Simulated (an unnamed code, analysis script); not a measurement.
# Does YRh want to be a ferromagnet?

YRh in the cubic space group Pm3̄m; a = 3.407 Å. The total spin moment was held at a series of values (the cell holds 2 atoms), calculated in the unnamed code with the PBE functional (a plane-wave cutoff of 420 eV and 11 × 11 × 11 k-points). The second plot shows the slope dE/dM, which is the magnetic field needed to hold each moment (1 meV/μB is 17.3 T). Energies count from the state without a moment.

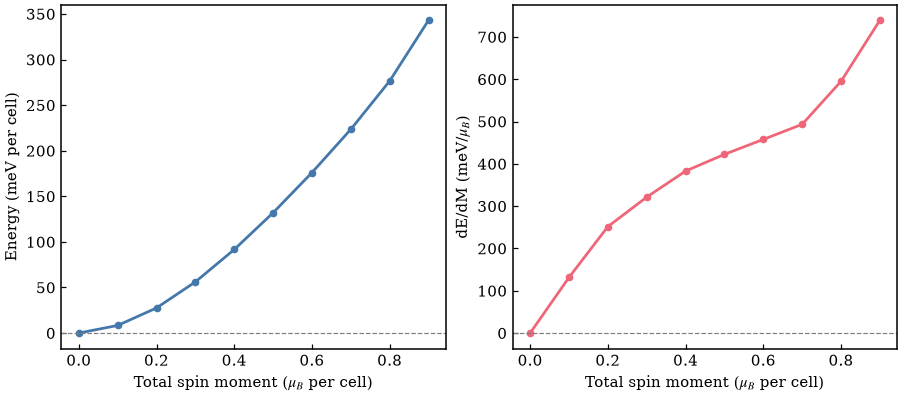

The energy is lowest without a moment, so the crystal doesn't turn ferromagnetic by itself at this level. A moment of 0.10 μB per cell costs 8.3 meV and takes a field of about 2300 T to hold. Only uniform moments are compared here; antiferromagnetic orders would need separate runs.

Wall times in the study that this comes from, which may hold more runs than are used here (unnamed code, SCF, YRh, 2 atoms, k-mesh 11×11×11, cutoff 420 eV), on shared hosts:

| level | hardware | runs | wall time |
| --- | --- | --- | --- |
| PBE, spin-polarised | 2 threads of Arm Neoverse V2 | 1 | 2.5 s |
| PBE | 1 thread of Arm Neoverse V2 | 2 | 1.5 to 1.6 s each |
| PBE, spin-polarised | 1 thread of Arm Neoverse V2 | 14 | 3.3 to 5.3 s each |
